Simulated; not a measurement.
**Sn_Sr in SrO (Fm-3m), charge −1**

Aim: the structure, spin and electronic states of Sn_Sr in SrO (Fm-3m) with charge −1. The model is a cell of 54 host atoms with 1 Sr taken out and 1 Sn put in.

Main program and level: unnamed code; plane-wave PAW DFT, r2SCAN; relaxation and single points of a defect supercell at fixed charge in a uniform background.

**1. The starting structure**

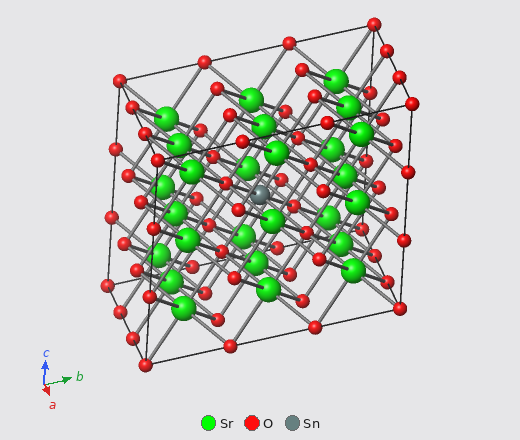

The starting structure, seen slightly off an axis (strontium green, oxygen red, tin teal). Bonds to atoms that aren't drawn are left out. Some periodic images of atoms are drawn too.

The cell holds 54 atoms: 26 Sr, 27 O and 1 Sn. Its edges and angles: a = 10.947 Å, b = 10.947 Å, c = 10.947 Å, α = 60.0°, β = 60.0°, γ = 60.0°. It derives from SrO (space group Fm-3m). Nearest the centre at fractional (0.500, 0.500, 0.500): Sn27 at 0.00 Å, O30 at 2.58 Å, O36 at 2.58 Å, O52 at 2.58 Å, O48 at 2.58 Å, O46 at 2.58 Å, O34 at 2.58 Å, Sr11 at 3.65 Å. The cell carries charge −1.

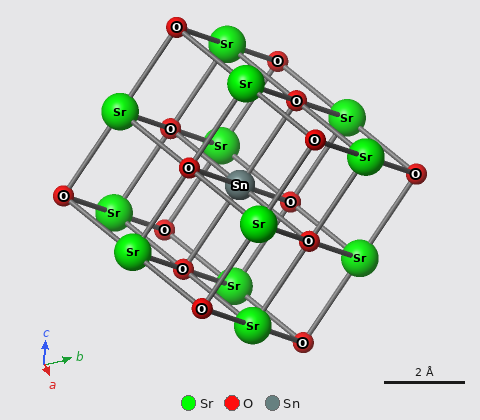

The atoms within 5 Å of the centre.

Structure file:

```xyz
54
Lattice="0.0000 7.7404 7.7404 7.7404 0.0000 7.7404 7.7404 7.7404 0.0000" Properties=species:S:1:pos:R:3 pbc="T T T"
Sr    2.5801    2.5801    2.5801
O     0.0000    0.0000    0.0000
Sr    5.1603    5.1603    2.5801
O     2.5801    2.5801    0.0000
Sr    7.7404    7.7404    2.5801
O     5.1603    5.1603    0.0000
Sr    5.1603    2.5801    5.1603
O     2.5801    0.0000    2.5801
Sr    7.7404    5.1603    5.1603
O     5.1603    2.5801    2.5801
Sr   10.3205    7.7404    5.1603
O     7.7404    5.1603    2.5801
Sr    7.7404    2.5801    7.7404
O     5.1603    0.0000    5.1603
Sr   10.3205    5.1603    7.7404
O     7.7404    2.5801    5.1603
Sr   12.9007    7.7404    7.7404
O    10.3205    5.1603    5.1603
Sr    2.5801    5.1603    5.1603
O     0.0000    2.5801    2.5801
Sr    5.1603    7.7404    5.1603
O     2.5801    5.1603    2.5801
Sr    7.7404   10.3205    5.1603
O     5.1603    7.7404    2.5801
Sr    5.1603    5.1603    7.7404
O     2.5801    2.5801    5.1603
Sn    7.7404    7.7404    7.7404
O     5.1603    5.1603    5.1603
Sr   10.3205   10.3205    7.7404
O     7.7404    7.7404    5.1603
Sr    7.7404    5.1603   10.3205
O     5.1603    2.5801    7.7404
Sr   10.3205    7.7404   10.3205
O     7.7404    5.1603    7.7404
Sr   12.9007   10.3205   10.3205
O    10.3205    7.7404    7.7404
Sr    2.5801    7.7404    7.7404
O     0.0000    5.1603    5.1603
Sr    5.1603   10.3205    7.7404
O     2.5801    7.7404    5.1603
Sr    7.7404   12.9007    7.7404
O     5.1603   10.3205    5.1603
Sr    5.1603    7.7404   10.3205
O     2.5801    5.1603    7.7404
Sr    7.7404   10.3205   10.3205
O     5.1603    7.7404    7.7404
Sr   10.3205   12.9007   10.3205
O     7.7404   10.3205    7.7404
Sr    7.7404    7.7404   12.9007
O     5.1603    5.1603   10.3205
Sr   10.3205   10.3205   12.9007
O     7.7404    7.7404   10.3205
Sr   12.9007   12.9007   12.9007
O    10.3205   10.3205   10.3205
```

Known beforehand: the electronic dielectric constant, 3.86, and the static one, 21.43, computed on the host (DFPT, PBEsol, on the r2SCAN cell), and a cell off the functional's own equilibrium shifts the ionic part.

The cell's shortest repeat is 10.9 Å.

Spin is on, and the cell's moment is fixed at 1 μB.

**2. Relaxing the atoms, r2SCAN**

Random displacements of about 0.05 Å break the site symmetry at the start, so that the relaxation can reach a distorted minimum if there is one. Forces are taken at one point at (¼, ¼, ¼). The cell holds 1 electron more than the neutral one, with a uniform background that keeps it neutral on the whole. The electron count is odd, so at least one spin is unpaired; this run locks the moment at 1 μB.

Contents of qm1_M1.relax/input.yaml:

```yaml
crystal:
  lattice:
    - [0.0, 2.58013597, 2.58013597]
    - [2.58013597, 0.0, 2.58013597]
    - [2.58013597, 2.58013597, 0.0]
  atoms:
    - { symbol: Sr, position: [0.5, 0.5, 0.5] }
    - { symbol: O, position: [0.0, 0.0, 0.0] }
  supercell: [3, 3, 3]
  defects: [{ substitution: { at: 26, symbol: Sn } }]
total_charge: -1
basis:
  ecutwfc: 500
  xc_grid: 2
hamiltonian:
  xc: r2scan
  pseudopotentials: { kind: paw, paw: { folder: soft_1 } }
kpoints:
  mp_grid: { grid: [1, 1, 1], shift: [0.25, 0.25, 0.25] }
magnetization:
  spin_polarized: true
  initial_magnetization: 1
  spin_locking: { lock_magnetization: hard }
scf:
  occupations: { method: fixed }
  max_iter: 100
output:
  forces: true
  charged_corrections: { epsilon: 3.86, static_epsilon: 21.43 }
relax:
  f_tol: 0.02
  max_steps: 80
  random_displacement: { amplitude: 0.05, seed: 3531 }
checkpoint:
  write: "../qm1_M1.relax.run"
  compress: false
  write_wavefunctions: true
  write_every: 100000
```

Started as:

```bash
$ dft run input.yaml --threads 4 --pin off --max-ram 15073MiB --backend cpu --events-out ev --progress --plain --runs-dir out
```

Numbers of over 12 decimals in the logs are rounded to 6 here.

The log of the run:

```text
[... repeated set-up lines and file paths are left out, and long positions are rounded to six places ...]
Warning: This run holds its total moment fixed (magnetization.spin_locking.lock_magnetization: hard) and mixes its density by anderson or broyden (scf.mixing.algorithm, typed or taken by auto). [...]
Engine: dft, aarch64-unknown-linux-gnu
Pseudopotentials: kind: paw
Pseudopotential: Sr, paw, valence charge 10, recommended cutoff 500 eV (meta_gga), soft_1/Sr.paw
Pseudopotential: O, paw, valence charge 6, recommended cutoff 500 eV (meta_gga), soft_1/O.paw
Pseudopotential: Sn, paw, valence charge 14, recommended cutoff 500 eV (meta_gga), soft_1/Sn.paw
Functional definition: r2SCAN
  parameter k0 = 0.174
  parameter k1 = 0.065
  parameter a1 = 4.9479
  exchange = r2scan_x(k0 = k0, k1 = k1, a1 = a1)
  correlation = r2scan_c
Crystal: 54 atoms, lattice volume = 927.516 Å³
Basis set: ecut = 500 eV, 23505 PW (Γ), exchange–correlation on 160×160×160 points (8 copies of the dense FFT grid, shifted against one another)
Bands: 273, of which v1, the nominal top of the filled ones, is band 219 counted from 1 (218 counted from 0)
Symmetry: 1 space group operations
k-points: 1
Non-local potential: Sr, projectors of the file, l = 0: 3, l = 1: 2, l = 2: 2
Non-local potential: O, projectors of the file, l = 0: 2, l = 1: 2, l = 2: 1
Non-local potential: Sn, projectors of the file, l = 0: 2, l = 1: 2, l = 2: 2, l = 3: 1
PAW form: soft (Blöchl's): semilocal exchange-correlation on the pseudo side does not see the compensation charge
PAW frozen core: Sr, regenerated for the run's functional (the file was generated under x = pbe(κ = 0.804, μ = 0.219515), c = pbe(β = 0.066725))
PAW frozen core: O, regenerated for the run's functional (the file was generated under x = pbe(κ = 0.804, μ = 0.219515), c = pbe(β = 0.066725))
PAW frozen core: Sn, regenerated for the run's functional (the file was generated under x = pbe(κ = 0.804, μ = 0.219515), c = pbe(β = 0.066725))
PAW one-centre angular grid: Sr, 302 points (default); XC on 160 Gauss nodes
PAW one-centre angular grid: O, 302 points (default); XC on 160 Gauss nodes
PAW one-centre angular grid: Sn, 590 points (default); XC on 160 Gauss nodes
Initial density: superposition of atomic densities (chi_scale 0.1, normalization cell, long waves kept (reshape's long-wave potential 0.32 eV rms))
Starting moments: Σ|m| = 1 μB on 54 of 54 sites
Initial wavefunctions: pseudopotential atomic-orbital guess
Functional: x = r2scan, c = r2scan; τ floored in thin density (d = 2e-4 eV/Å³)
SCF iter   1: F=—  HF=-113904.882844 eV  |F-HF|=—  |Δ(HF+E_count)|=         —  Δρ=4.09e-2 (↑4.02e-2 ↓4.09e-2)  dr2=7.77e1  dr2_τ=5.41e-1  dr2_m=1.76e-2  M=1.000 μB ∫|m|=1.013 μB  β_m=1.20  ethr=3.10e-3  ⟨swp⟩=7.0  Hψ=1961  notcnv=0  defer=108
preconditioner: auto → Resta (q_TF=auto, 2.407 Å⁻¹)  ε∞=3.2  [insulator: Δε(μ)=0.058 eV  Ē_g=15.977 eV  n_scr=228 (ndim 8)  ℏωp=23.9 eV  f_vac=0.000  ε∞_Penn≈3.2]
spin=Collinear: Resta preconditioning applied to the charge; magnetization (m = ρ↑ − ρ↓) channel mixes plain (no charge-response kernel on spin).
SCF iter   2: F=—  HF=-113897.279603 eV  |F-HF|=—  |Δ(HF+E_count)|=    7.60e0  Δρ=1.63e-2 (↑1.63e-2 ↓1.59e-2)  dr2=1.32e1  dr2_τ=2.34e-1  dr2_m=1.91e-2  M=1.000 μB ∫|m|=1.120 μB  β_m=1.20  ethr=3.10e-3  ⟨swp⟩=7.0  Hψ=1109  notcnv=0  defer=103  κ⁻¹=1.0e0(r=1)
SCF iter   3: F=—  HF=-113896.922099 eV  |F-HF|=—  |Δ(HF+E_count)|=   3.58e-1  Δρ=1.03e-2 (↑1.02e-2 ↓1.03e-2)  dr2=5.80e0  dr2_τ=3.91e-2  dr2_m=2.51e-3  M=1.000 μB ∫|m|=1.152 μB  β_m=1.20  ethr=3.03e-3  ⟨swp⟩=2.0  Hψ=679  notcnv=0  defer=105  κ⁻¹=3.5e-2(r=2)
SCF iter   4: F=—  HF=-113897.670761 eV  |F-HF|=—  |Δ(HF+E_count)|=   7.49e-1  Δρ=4.57e-3 (↑4.57e-3 ↓4.33e-3)  dr2=8.90e-1  dr2_τ=8.13e-3  dr2_m=3.32e-3  M=1.000 μB ∫|m|=1.218 μB  β_m=1.20  ethr=1.33e-3  ⟨swp⟩=4.5  Hψ=925  notcnv=0  defer=103  κ⁻¹=8.9e-3(r=3)
SCF iter   5: F=—  HF=-113897.832131 eV  |F-HF|=—  |Δ(HF+E_count)|=   1.61e-1  Δρ=2.34e-3 (↑2.21e-3 ↓2.34e-3)  dr2=1.72e-1  dr2_τ=2.40e-3  dr2_m=9.30e-4  M=1.000 μB ∫|m|=1.157 μB  β_m=1.20  ethr=2.04e-4  ⟨swp⟩=4.5  Hψ=974  notcnv=0  defer=104  κ⁻¹=1.6e-3(r=4)
SCF iter   6: F=—  HF=-113897.857514 eV  |F-HF|=—  |Δ(HF+E_count)|=   2.54e-2  Δρ=1.36e-3 (↑1.36e-3 ↓1.29e-3)  dr2=5.60e-2  dr2_τ=7.71e-4  dr2_m=5.47e-4  M=1.000 μB ∫|m|=1.152 μB  β_m=1.20  ethr=3.93e-5  ⟨swp⟩=3.5  Hψ=608  notcnv=0  defer=105  κ⁻¹=4.7e-4(r=5)
SCF iter   7: F=—  HF=-113897.870319 eV  |F-HF|=—  |Δ(HF+E_count)|=   1.28e-2  Δρ=4.49e-4 (↑4.25e-4 ↓4.49e-4)  dr2=6.13e-3  dr2_τ=8.73e-5  dr2_m=1.20e-4  M=1.000 μB ∫|m|=1.162 μB  β_m=1.20  ethr=1.28e-5  ⟨swp⟩=4.0  Hψ=628  notcnv=0  defer=105  κ⁻¹=1.3e-4(r=6)
SCF iter   8: F=—  HF=-113897.874505 eV  |F-HF|=—  |Δ(HF+E_count)|=   4.19e-3  Δρ=2.27e-4 (↑2.15e-4 ↓2.27e-4)  dr2=1.51e-3  dr2_τ=2.18e-5  dr2_m=1.44e-5  M=1.000 μB ∫|m|=1.159 μB  β_m=1.20  ethr=1.40e-6  ⟨swp⟩=2.0  Hψ=715  notcnv=0  defer=105  κ⁻¹=1.5e-5(r=7)
SCF iter   9: F=—  HF=-113897.875132 eV  |F-HF|=—  |Δ(HF+E_count)|=   6.27e-4  Δρ=1.03e-4 (↑1.03e-4 ↓1.02e-4)  dr2=3.07e-4  dr2_τ=5.31e-6  dr2_m=6.03e-6  M=1.000 μB ∫|m|=1.156 μB  β_m=1.20  ethr=3.45e-7  ⟨swp⟩=2.5  Hψ=840  notcnv=0  defer=105  κ⁻¹=2.3e-6(r=8)
SCF iter  10: F=—  HF=-113897.875214 eV  |F-HF|=—  |Δ(HF+E_count)|=   8.21e-5  Δρ=7.51e-5 (↑7.51e-5 ↓6.93e-5)  dr2=1.67e-4  dr2_τ=2.16e-6  dr2_m=1.19e-6  M=1.000 μB ∫|m|=1.157 μB  β_m=1.20  ethr=7.04e-8  ⟨swp⟩=3.0  Hψ=610  notcnv=0  defer=105  κ⁻¹=7.1e-6(r=8)
SCF iter  11: F=—  HF=-113897.875265 eV  |F-HF|=—  |Δ(HF+E_count)|=   5.09e-5  Δρ=3.93e-5 (↑3.93e-5 ↓3.73e-5)  dr2=3.75e-5  dr2_τ=6.96e-7  dr2_m=4.56e-7  M=1.000 μB ∫|m|=1.157 μB  β_m=1.20  ethr=3.82e-8  ⟨swp⟩=2.5  Hψ=836  notcnv=0  defer=105  κ⁻¹=2.7e-6(r=8)
SCF iter  12: F=—  HF=-113897.875280 eV  |F-HF|=—  |Δ(HF+E_count)|=   1.45e-5  Δρ=2.10e-5 (↑2.00e-5 ↓2.10e-5)  dr2=1.21e-5  dr2_τ=1.96e-7  dr2_m=1.10e-7  M=1.000 μB ∫|m|=1.156 μB  β_m=1.20  ethr=2.29e-9  ⟨swp⟩=6.5  Hψ=1754  notcnv=0  κ⁻¹=8.6e-6(r=8)
SCF iter  13: F=—  HF=-113897.875285 eV  |F-HF|=—  |Δ(HF+E_count)|=   5.62e-6  Δρ=7.61e-6 (↑7.42e-6 ↓7.61e-6)  dr2=1.31e-6  dr2_τ=3.74e-8  dr2_m=4.67e-8  M=1.000 μB ∫|m|=1.156 μB  β_m=1.20  ethr=2.29e-9  ⟨swp⟩=4.5  Hψ=1431  notcnv=0  κ⁻¹=2.0e-5(r=8)
SCF iter  14: F=-113897.875286 eV  HF=-113897.875286 eV  |F-HF|=4.67e-8  |Δ(HF+E_count)|=   5.44e-7  Δρ=3.69e-6 (↑3.55e-6 ↓3.69e-6)  dr2=2.91e-7  dr2_τ=6.08e-9  dr2_m=7.64e-9  M=1.000 μB ∫|m|=1.156 μB  ethr=2.99e-10  ⟨swp⟩=3.5  Hψ=1153  notcnv=0
SCF 1 converged in 14 iterations: F = -113897.875286 eV  dr2 = 2.91e-7
[...]
relax step   8: F+E_penalty+E_count = -113898.34528401 eV  Δ(F+E_penalty+E_count) = +2.863e-2 eV  max|allowed force component| = 7.288e-1 eV/Å  Δτ_max = 0.1961 Å  (9 SCF iters, dr2 threshold 2.20e-5 eV, rejected (line search))
relax step   9: F+E_penalty+E_count = -113898.44635754 eV  Δ(F+E_penalty+E_count) = -7.244e-2 eV  max|allowed force component| = 1.603e-1 eV/Å  Δτ_max = 0.0981 Å  (12 SCF iters, accepted)
relax step  10: F+E_penalty+E_count = -113898.48056339 eV  Δ(F+E_penalty+E_count) = -3.421e-2 eV  max|allowed force component| = 4.364e-2 eV/Å  Δτ_max = 0.1000 Å  (8 SCF iters, dr2 threshold 2.57e-5 eV, accepted)
relax step  11: F+E_penalty+E_count = -113898.48067589 eV  Δ(F+E_penalty+E_count) = -1.125e-4 eV  max|allowed force component| = 8.295e-2 eV/Å  Δτ_max = 0.0336 Å  (10 SCF iters, accepted)
relax step  12: F+E_penalty+E_count = -113898.48484021 eV  Δ(F+E_penalty+E_count) = -4.164e-3 eV  max|allowed force component| = 1.566e-2 eV/Å  Δτ_max = 0.0191 Å  (9 SCF iters, dr2 threshold 5.10e-7 eV, accepted)
iter 1 solved again at ethr=4.82e-12 eV; its pass at ethr=3.10e-3 eV (dr2=2.11e-8 eV) is discarded
SCF iter   1: F=—  HF=-113898.484840 eV  |F-HF|=—  |Δ(HF+E_count)|=         —  Δρ=1.07e-6 (↑1.07e-6 ↓1.07e-6)  dr2=2.10e-8  dr2_τ=4.79e-10  dr2_m=7.45e-10  M=1.000 μB ∫|m|=1.147 μB  β_m=1.20  ethr=4.82e-12  ⟨swp⟩=2.5  Hψ=1657  notcnv=0  defer=96
SCF iter   2: F=-113898.484840 eV  HF=-113898.484840 eV  |F-HF|=6.16e-9  |Δ(HF+E_count)|=   3.11e-9  Δρ=7.75e-7 (↑7.64e-7 ↓7.75e-7)  dr2=1.19e-8  dr2_τ=2.39e-10  dr2_m=9.86e-11  M=1.000 μB ∫|m|=1.147 μB  ethr=4.81e-12  ⟨swp⟩=1.0  Hψ=1318  notcnv=0
SCF 13 converged in 2 iterations: F = -113898.484840 eV  dr2 = 1.19e-8
relax step  13: F+E_penalty+E_count = -113898.48484021 eV  Δ(F+E_penalty+E_count) = -3.769e-9 eV  max|allowed force component| = 1.568e-2 eV/Å  Δτ_max = 0.0000 Å  (2 SCF iters, accepted)
NSCF: frozen V_eff on 1 k-points
the band table was solved once a step of the walk had ended and its energy, with any forces and stress, was formed, with the checks that follow a solve (2865 applications of the Hamiltonian). They found nothing against the state; [...]
iter 1 solved again at ethr=2.73e-12 eV; its pass at ethr=3.10e-3 eV (dr2=1.19e-8 eV) is discarded
SCF iter   1: F=—  HF=-113898.484840 eV  |F-HF|=—  |Δ(HF+E_count)|=         —  Δρ=7.75e-7 (↑7.63e-7 ↓7.75e-7)  dr2=1.18e-8  dr2_τ=2.39e-10  dr2_m=1.02e-10  M=1.000 μB ∫|m|=1.147 μB  β_m=1.20  ethr=2.73e-12  ⟨swp⟩=2.0  Hψ=1868  notcnv=0
SCF iter   2: F=-113898.484840 eV  HF=-113898.484840 eV  |F-HF|=4.28e-9  |Δ(HF+E_count)|=   2.94e-9  Δρ=5.77e-7 (↑5.77e-7 ↓5.73e-7)  dr2=6.98e-9  dr2_τ=1.34e-10  dr2_m=6.92e-12  M=1.000 μB ∫|m|=1.147 μB  ethr=2.71e-12  ⟨swp⟩=2.0  Hψ=958  notcnv=0
SCF 14 converged in 2 iterations: F = -113898.484840 eV  dr2 = 6.98e-9
NSCF: frozen V_eff on 1 k-points
the band table was solved once a step of the walk had ended and its energy, with any forces and stress, was formed, with the checks that follow a solve (1932 applications of the Hamiltonian). They found nothing against the state; [...]
SCF converged after 2 iterations
Stability not checked: this state was not tested for a lower state beside it, because the mixer in use, unlike msr1, does not test its closes by its own steps (another_mixer; see scf.mixing.algorithm and scf.lower_state_search)
Magnetization: 1.0000 μB (219.0000 up, 218.0000 down)
Absolute magnetization: 1.1406 μB (∫|ρ↑−ρ↓|, with the PAW one-centre terms)
Spin contamination: 0.0004 ħ² per cell (⟨S²⟩ above its minimum at these occupations)
Per-site moments (μB) at R_I (Å): [(0.013159, 1.062123), (-0.000734772, 1.039327), (0.012076, 1.062592), [... 51 left out ...]
Free energy (F): -113898.484840 eV
Harris-Foulkes:  -113898.484840 eV  (|F-HF|=4.28e-9)
Internal energy: -113898.484840 eV  (E = F + TS)
E sigma→0 (E₀):  -113898.484840 eV
Fermi energy:    11.776146 (↑ 11.776146, ↓ 8.797520) eV
--- Per-component energies (eV) ---
  E_band       = -1942.596263
  E_kinetic    = 10898.476566
  E_local      = -24533.186683  (includes V_loc(G=0)·N_el)
  E_nonlocal   = 7587.462188
  E_hartree    = 6858.744579
  E_xc         = -6386.023122
  E_vxc        = -7371.953563  (∫ρ·V_xc dr)
  E_paw        = -79341.510791  (= ΣΔE_a)
  E_vpaw       = -2664.705098  (= ΣTr[D̂ρ^β])
  E_aug_tail   = 0.007377  (compensation charges beyond the density's cutoff)
  E_vtau       = 423.814201  (kinetic-family band-sum trace: ∫τ·v_τ [+ j·A + Jᵃ·Aᵃ] dr)
  E_ewald      = -28978.530923
  E_core_change = -3.924030  (= ΣΔE_core)
  E_smearing   = -0.000000  (= −TS)
  E_closure    = -0.000000  (closes the sum)
  E_deformation_potential = -18.476627  (in the stress; not in F)
  Σ components = -113898.484840   (vs F -113898.484840, Δ=0.00e0)
--- Forces (eV/Å), atoms counted from 1 ---
  atom   1  Sr     0.00194275     0.00518669    -0.01150647
  atom   2  O      0.00057401    -0.00107218     0.00307149
  [... 6 atoms left out ...]
  atom   9  Sr    -0.00930376     0.00306297     0.00252870
  [... 1 atom left out ...]
  atom  11  Sr    -0.00200853    -0.00848470    -0.00106993
  [... 3 atoms left out ...]
  atom  15  Sr    -0.00572342    -0.00669270     0.00287914
  [... 11 atoms left out ...]
  atom  27  Sn    -0.01187013    -0.01562072     0.01495195
  [... 2 atoms left out ...]
  atom  30  O      0.01348263     0.01349548     0.00035894
  [... 3 atoms left out ...]
  atom  34  O     -0.00014605     0.00293007     0.00047979
  [... 1 atom left out ...]
  atom  36  O      0.00066327     0.00137524    -0.01279011
  [... 9 atoms left out ...]
  atom  46  O      0.00353130     0.00430119    -0.00143855
  [... 1 atom left out ...]
  atom  48  O      0.00086994    -0.00035076    -0.01422492
  [... 3 atoms left out ...]
  atom  52  O      0.00125574     0.00129612    -0.00023300
  [... 2 atoms left out ...]
  max |Σ_I F_I| component: 4.08e-3 eV/Å
--- Charged-cell corrections in eV (Makov–Payne, q = -1.000 e, ε = 21.430) ---
  F (periodic)     = -113898.484840  (uncorrected; the corrections below are reported, never added to it)
  E_corr1          = +0.099502  (monopole, q²α_M/2εL)
  F Makov-Payne    = -113898.385338  (F + E_corr1; no measured alignment; for a localised charge, not one spread in a band: unchecked)
  no potential alignment in this run, which stands beside a crystal: run the host's input off dft write-host-input, and read the two finished runs by dft place-levels (neither reads a slab, a wire or a sheet, whose cell leaves a vacuum)
--- Band table (eV) ---
  k-point 0 ↑: bands = ["-25.9294", "-25.8886", "-25.8869", "-25.8249", [... 265 left out ...] "15.5617", "15.5878", "15.6963", "15.8690"]
  k-point 0 ↓: bands = ["-25.9178", "-25.8769", "-25.8755", "-25.8140", [... 265 left out ...] "15.5959", "15.6203", "15.7317", "15.8963"]
--- Relaxed structure (13 steps of the walk, 11 accepted, 0 SCFs on fresh bases) ---
  F+E_penalty+E_count = -113898.48484021 eV   max|allowed force component| = 1.568e-2 eV/Å
  atoms:
    - { symbol: Sr, position: [0.165925, 0.165937, 0.168913] }
    - { symbol: O, position: [0.004984, 0.004919, -0.013704] }
    [... 6 atoms left out ...]
    - { symbol: Sr, position: [0.167940, 0.505131, 0.496366] }
    [... 1 atom left out ...]
    - { symbol: Sr, position: [0.161408, 0.499273, 0.841259] }
    [... 3 atoms left out ...]
    - { symbol: Sr, position: [0.167574, 0.831647, 0.496428] }
    [... 11 atoms left out ...]
    - { symbol: Sn, position: [0.488373, 0.488294, 0.536065] }
    [... 2 atoms left out ...]
    - { symbol: O, position: [0.342632, 0.342602, 0.666271] }
    [... 3 atoms left out ...]
    - { symbol: O, position: [0.316495, 0.682418, 0.320294] }
    [... 1 atom left out ...]
    - { symbol: O, position: [0.342049, 0.650523, 0.665510] }
    [... 9 atoms left out ...]
    - { symbol: O, position: [0.682442, 0.316528, 0.320134] }
    [... 1 atom left out ...]
    - { symbol: O, position: [0.650582, 0.342017, 0.665537] }
    [... 3 atoms left out ...]
    - { symbol: O, position: [0.682245, 0.682226, 0.319987] }
    [... 2 atoms left out ...]
```

It took 12 min on 4 threads of Arm Neoverse V1, shared host; peak memory 3.9 GiB.

(Part 1 of 2 ends here.)

[Logs are printed without paths, hosts, clocks, repeated set-up lines and the standing remarks that a program may print on its own settings, such as how far it seeks lower states.]

[Hosts, paths, dates, database ids (printed as entryN), source tags and the programs' standing remarks are cut or masked in the printed files.]

[A defect's name tells the site on which it was built; relaxed atoms can leave that site.]

[For some hosts the program warned that the k-mesh of the response run may be too coarse for force constants and the static dielectric constant; such warnings are not shown here.]
